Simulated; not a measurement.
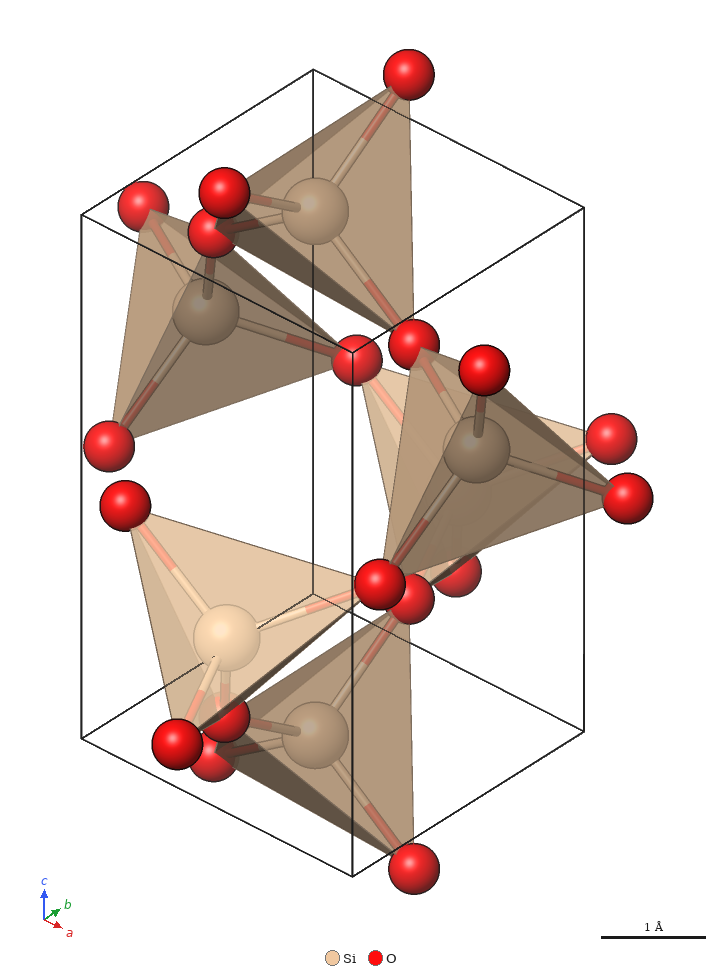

Drawn in the polyhedral manner and seen from a general direction. Lines trace the edges of the conventional unit cell. A few atoms beyond the faces are included.

SiO₂, space group P3_121 (No. 152), a = 4.87 Å, b = 4.87 Å, c = 5.37 Å, α = 90.00°, β = 90.00°, γ = 120.00°.

Method: DFT LDA, scalar-relativistic, plane waves, PAW; a basis cut at 420 eV, k-points about 0.29 Å⁻¹ apart, no spin polarisation.

> What is the electronic character?

An insulator at this level, with a gap of 5.83 eV on the k-mesh (the true edges may lie between mesh points, so the gap can be somewhat smaller).

Source of the structure: a structure as deposited in the Crystallography Open Database. Relaxation method: unnamed code, DFT LDA, scalar-relativistic, plane waves, PAW.

Run time: the LDA cell relaxation behind this (9 atoms in its input) took 36 s of wall time on 4 threads of Intel Xeon at 2.7 GHz, with a peak memory of 0.49 GiB. The host was shared, and the program was a development build.
